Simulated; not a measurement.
# Charge states of V_H(1) in BaH₂

An H vacancy (V_H(1)) in BaH₂ (Pnma), in a supercell of 96 atoms, by PBEsol. The number in brackets tells inequivalent sites apart, in the order of the run's input. Formation energies are given with chemical potentials of the pure elements. For H this is the H-rich limit, where the defect costs the most; under Ba-rich conditions every energy is 0.84 eV lower. The solid line is the lowest formation energy, dotted lines continue each charge state, and the slope is the charge.

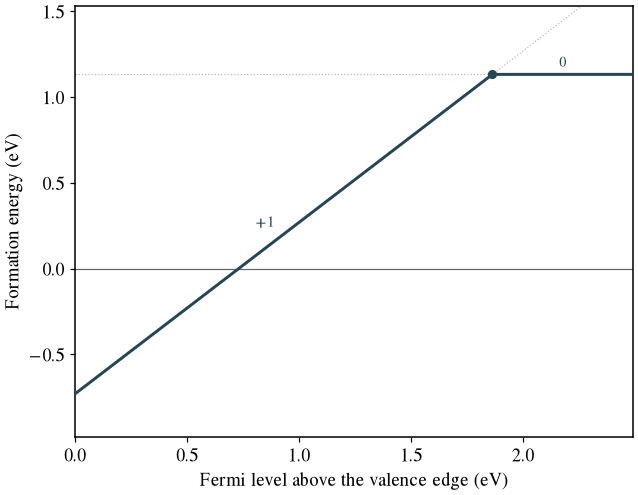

From the valence edge to the conduction edge the lowest charge state goes +1 → 0. The transition level is ε(+1/0) = 1.86 eV above the valence edge. The formation energy is negative below about 0.7 eV; the crystal would take up the defect until the Fermi level leaves that range.

| charge state | formation energy at the valence edge (eV) | at the conduction edge (eV) |
| --- | --- | --- |
| +1 | −0.73 | 1.76 |
| 0 | 1.13 | 1.13 |

Charge states from +1 to −1 were run. In charge state −1 carriers would sit in a band of the host, so it is left out. The corrections for finite cell size reach 0.17 eV. PBEsol gives a gap of 2.49 eV, probably less than the measured one, and it can misplace deep levels by several tenths of an eV.

Unless a measurement is named, the values are calculated.

Measured cost of this study's runs, whether or not they are used above, all on 4 threads of Arm Neoverse V1, shared host:

| run | level | formula | atoms | charge | k-mesh | cutoff | runs | wall time |
| --- | --- | --- | --- | --- | --- | --- | --- | --- |
| relaxation of atoms | PBEsol | Ba32H63 | 95 | -1 | 1×1×1 | 420 eV | 1 | 2.5 min |
| relaxation of atoms | PBEsol, spin-polarised | Ba32H63 | 95 | 0 | 1×1×1 | 420 eV | 1 | 3.7 min |
| relaxation of atoms | PBEsol | Ba32H63 | 95 | +1 | 1×1×1 | 420 eV | 1 | 2.4 min |
| relaxation of atoms | PBEsol, spin-polarised | Ba32H63 | 95 | -1 | 1×1×1 | 420 eV | 1 | 3.8 min |
| relaxation of atoms | PBEsol | BaH2 | 24 | 0 | 2×1×2 | 420 eV | 1 | 8.2 s |
| SCF and bands | PBEsol | BaH2 | 12 | 0 | 4×7×4 | 420 eV | 2 | 53 to 56 s each |
| SCF, from a saved state | PBEsol | Ba32H63 | 95 | -1 | 2×2×2 | 420 eV | 1 | 3.5 min |
| SCF, from a saved state | PBEsol, spin-polarised | Ba32H63 | 95 | 0 | 2×2×2 | 420 eV | 3 | 8.6 to 8.9 min each |
| SCF and fields at the nuclei, from a saved state | PBEsol, spin-polarised | Ba32H63 | 95 | 0 | 2×2×2 | 420 eV | 1 | 9.2 min |
| SCF, from a saved state | PBEsol | Ba32H63 | 95 | +1 | 2×2×2 | 420 eV | 1 | 3.1 min |
| SCF and fields at the nuclei, from a saved state | PBEsol, spin-polarised | Ba32H63 | 95 | -1 | 2×2×2 | 420 eV | 1 | 11 min |
| SCF | PBEsol | BaH2 | 24 | 0 | 4×2×4 | 420 eV | 1 | 15 s |
| place-levels (post-processing) | PBEsol | Ba32H63 | 95 | 0 | – | – | 1 | 0.64 s |

Each time is that of one step. Some steps read the files of earlier runs, which need not all be listed here.
